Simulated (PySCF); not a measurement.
**U-r2SCAN/cc-pVTZ run of PO (Phosphorus monoxide)**

What is the vertical doublet–quartet gap of PO (Phosphorus monoxide) at U-r2SCAN/cc-pVTZ? The job is set up through a Python script.

The calculation is run with PySCF 2.14.0.

2 further runs of the same task are left out: 2 set aside as unsound or not needed. Runs told in other sessions of the task aren't counted.

## 1. The structure to begin with

PO has 2 atoms, charge 0, and is taken as a doublet. As SMILES, `O=[P]`. The shape is that of a GFN2-xTB optimisation.

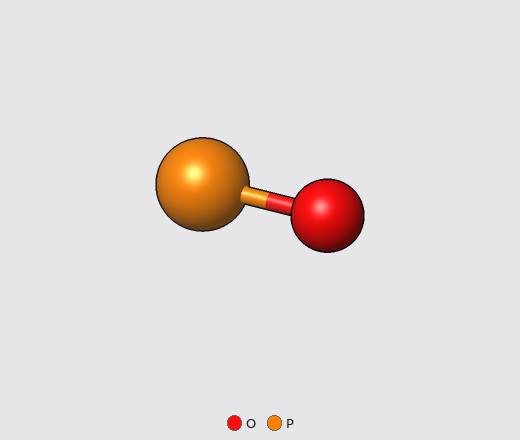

The structure, seen from a chosen angle (oxygen red, phosphorus orange).

## 2. A single-point energy at U-r2SCAN/cc-pVTZ

Input file input.py:

```python
# Phosphorus monoxide
from pyscf import gto, dft

molecule = gto.Mole()
molecule.atom = [
    ('O', (0.000000, 0.000000, 0.000000)),
    ('P', (0.000000, 0.000000, 1.455090)),
]
molecule.verbose = 4
molecule.basis = 'cc-pvtz'
molecule.spin = 1
molecule.max_memory = 1860
molecule.build()

mf = dft.UKS(molecule)
mf.xc = 'r2scan'
mf.conv_tol = 1e-10
mf.grids.level = 5
mf.kernel()
if not mf.converged:
    mf = mf.newton().run(mf.mo_coeff, mf.mo_occ)

e_final = mf.e_tot
print('E = %.10f Eh' % e_final)
```

On the command line:

```console
$ OMP_NUM_THREADS=1 python input.py
```

What it wrote:

```text
PySCF version 2.14.0

[INPUT] num. atoms = 2
[INPUT] num. electrons = 23
[INPUT] charge = 0
[INPUT] spin (= nelec alpha-beta = 2S) = 1
[INPUT] symmetry False subgroup None
[INPUT] Mole.unit = angstrom
[INPUT] Symbol           X                Y                Z      unit          X                Y                Z       unit  Magmom
[INPUT]  1 O      0.000000000000   0.000000000000   0.000000000000 AA    0.000000000000   0.000000000000   0.000000000000 Bohr   0.0
[INPUT]  2 P      0.000000000000   0.000000000000   1.455090000000 AA    0.000000000000   0.000000000000   2.749721586593 Bohr   0.0

nuclear repulsion = 43.6407818831825
number of shells = 18
number of NR pGTOs = 101
number of NR cGTOs = 64
basis = cc-pvtz
ecp = {}

******** <class 'pyscf.dft.uks.UKS'> ********
method = UKS
initial guess = minao
damping factor = 0
level_shift factor = 0
DIIS = <class 'pyscf.scf.diis.CDIIS'>
diis_start_cycle = 1
diis_space = 8
diis_damp = 0
SCF conv_tol = 1e-10
SCF conv_tol_grad = None
SCF max_cycles = 50
direct_scf = True
direct_scf_tol = 1e-13
number electrons alpha = 12  beta = 11
XC library pyscf.dft.libxc version 7.0.0
    S. Lehtola, C. Steigemann, M. J.T. Oliveira, and M. A.L. Marques.,  SoftwareX 7, 1–5 (2018)
XC functionals = r2scan
    J. W. Furness, A. D. Kaplan, J. Ning, J. P. Perdew, and J. Sun.,  J. Phys. Chem. Lett. 11, 8208-8215 (2020)
    J. W. Furness, A. D. Kaplan, J. Ning, J. P. Perdew, and J. Sun.,  J. Phys. Chem. Lett. 11, 9248-9248 (2020)
    J. W. Furness, A. D. Kaplan, J. Ning, J. P. Perdew, and J. Sun.,  J. Phys. Chem. Lett. 11, 8208-8215 (2020)
    J. W. Furness, A. D. Kaplan, J. Ning, J. P. Perdew, and J. Sun.,  J. Phys. Chem. Lett. 11, 9248-9248 (2020)
radial grids:
    Treutler-Ahlrichs [JCP 102, 346 (1995); DOI:10.1063/1.469408] (M4) radial grids

becke partition: Becke, JCP 88, 2547 (1988); DOI:10.1063/1.454033
pruning grids: <function nwchem_prune>
grids dens level: 5
symmetrized grids: False
atomic radii adjust function: <function treutler_atomic_radii_adjust>
small_rho_cutoff = 0
Set gradient conv threshold to 1e-05
tot grids = 86568
init E= -416.694770761855

[... the frontier-level lines of each cycle are left out ...]



cycle= 1 E= -416.334590604582  delta_E= 0.36  |g|= 0.664  |ddm|= 1.03
cycle= 2 E= -414.05930669538  delta_E= 2.28  |g|= 2.08  |ddm|= 1.24
cycle= 3 E= -416.511579209385  delta_E= -2.45  |g|= 0.0908  |ddm|= 1.06
cycle= 4 E= -416.516206462931  delta_E= -0.00463  |g|= 0.0563  |ddm|= 0.134
cycle= 5 E= -416.518081190037  delta_E= -0.00187  |g|= 0.0116  |ddm|= 0.0379
cycle= 6 E= -416.518143363395  delta_E= -6.22e-05  |g|= 0.00157  |ddm|= 0.00639
cycle= 7 E= -416.518146047363  delta_E= -2.68e-06  |g|= 0.000484  |ddm|= 0.00201
cycle= 8 E= -416.518146672466  delta_E= -6.25e-07  |g|= 0.000274  |ddm|= 0.00109
cycle= 9 E= -416.518146853146  delta_E= -1.81e-07  |g|= 0.000116  |ddm|= 0.000701
cycle= 10 E= -416.518146874626  delta_E= -2.15e-08  |g|= 3.08e-05  |ddm|= 0.000248
cycle= 11 E= -416.518146876502  delta_E= -1.88e-09  |g|= 6.25e-06  |ddm|= 7.82e-05
cycle= 12 E= -416.518146876557  delta_E= -5.5e-11  |g|= 1.06e-06  |ddm|= 1.18e-05
Extra cycle  E= -416.518146876559  delta_E= -1.48e-12  |g|= 1.56e-06  |ddm|= 2.06e-06
converged SCF energy = -416.518146876559  <S^2> = 0.7567183  2S+1 = 2.0067071
E = -416.5181468766 Eh
```

It took 17 s on 1 thread of Arm Neoverse V1, shared host; peak memory 0.34 GiB.

## 3. The quartet at the same level

Input file job.py:

```python
from pyscf import gto, dft

mol = gto.M(
    atom='''
O    0.000000   0.000000   0.000000
P    0.000000   0.000000   1.455090
''',
    verbose=3,
    spin=3,
    basis='cc-pvtz',
    max_memory=1860,
)

ks = dft.UKS(mol, xc='r2scan')
ks.conv_tol = 1e-10
ks.grids.level = 5
ks.kernel()
if not ks.converged:
    ks = ks.newton().run(ks.mo_coeff, ks.mo_occ)

energy = ks.e_tot
print(f'total energy: {energy:.8f} hartree')
```

On the command line:

```console
$ OMP_NUM_THREADS=1 python job.py
```

What it wrote:

```text
WARN: HOMO -0.157048308870415 >= LUMO -0.4004630139287

WARN: HOMO -0.0707691866197639 >= LUMO -0.161821484244552

WARN: HOMO -0.192841152925257 >= LUMO -0.293727501934949

WARN: HOMO -0.201738427624903 >= LUMO -0.299504923965229

WARN: HOMO -0.197117344733728 >= LUMO -0.295895903556348

WARN: HOMO -0.198301797193336 >= LUMO -0.295661478395509

WARN: HOMO -0.198000464448594 >= LUMO -0.294832989387013

WARN: HOMO -0.19816350595082 >= LUMO -0.294749515333466

WARN: HOMO -0.19818005215813 >= LUMO -0.294712826682849

WARN: HOMO -0.19818902519359 >= LUMO -0.29470863552821

WARN: HOMO -0.198188584377474 >= LUMO -0.294704473141618

WARN: HOMO -0.198188859801887 >= LUMO -0.294703075241571

WARN: HOMO -0.19818902311973 >= LUMO -0.294703185008396

converged SCF energy = -416.370275565621  <S^2> = 3.7620494  2S+1 = 4.0060202
total energy: -416.37027557 hartree
```

Wall time 16 s (1 thread of Arm Neoverse V1, shared host); peak memory 0.34 GiB.

## 4. Outcome

At U-r2SCAN/cc-pVTZ:

```
                                        quantity          value
                           doublet: total energy  -416.51815 Eh
                          doublet: dipole moment         1.78 D
     doublet: HOMO energy (highest over α and β)       -4.70 eV
      doublet: LUMO energy (lowest over α and β)       -4.08 eV
                                   doublet: ⟨S²⟩          0.757
                           quartet: total energy  -416.37028 Eh
                          quartet: dipole moment         1.58 D
     quartet: HOMO energy (highest over α and β)       -5.39 eV
                                   quartet: ⟨S²⟩          3.762
vertical energy of the quartet above the doublet       4.024 eV
```

At this shape the quartet lies 4.02 eV (388 kJ/mol) above the doublet.
